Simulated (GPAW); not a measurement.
# The Ru L₃ edge of BaRu₂P₂

BaRu₂P₂ in the tetragonal space group I4/mmm, with a = 4.037 Å and c = 12.309 Å. The absorbing Ru atom has four P at 2.31 Å and four Ru at 2.85 Å as nearest neighbours. GPAW gave the spectrum, with LDA and dipole transitions into the empty bands. One of the 20 atoms of the repeated cell carries a core hole, and the excited electron sits in the lowest empty state. Each line is drawn as a Gaussian of 2 eV full width that widens to 3.5 eV at 25 eV.

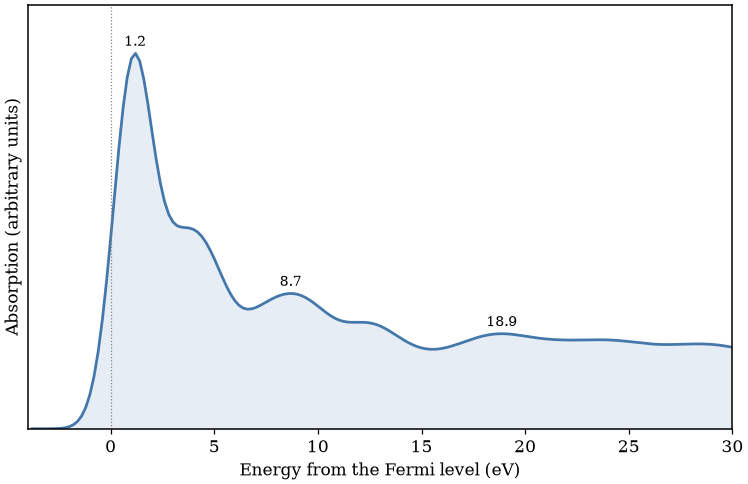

**Which states does this edge probe?** An L₃ edge shows transitions from the 2p level into empty d and, weakly, s states on the absorbing atom.

**At what energy does the absorption peak in the range shown?** 1.2 eV above the Fermi level.

**Where does the second highest maximum lie, and how high is it beside the highest?** At 8.7 eV, with 36 % of the height.

Only the L₃ part is shown: the L₂ edge isn't added. The cell is small for a core hole: its images are 6.8 Å away. Whether BaRu₂P₂ takes this structure at room conditions isn't tested here.

Values given without a source come from calculations.

Run times and hardware (GPAW, LDA, BaP2Ru2, cutoff 430 eV), all on 4 MPI ranks of Arm Neoverse V2, shared host:

| run | atoms | k-mesh | spectrum's k-mesh | empty bands | core hole | wall time |
| --- | --- | --- | --- | --- | --- | --- |
| SCF | 5 | 9×9×9 | – | – | – | 71 s |
| core-level spectrum | 20 | 4×3×3 | 4×4×4 | 281 | XCH | 25 min |
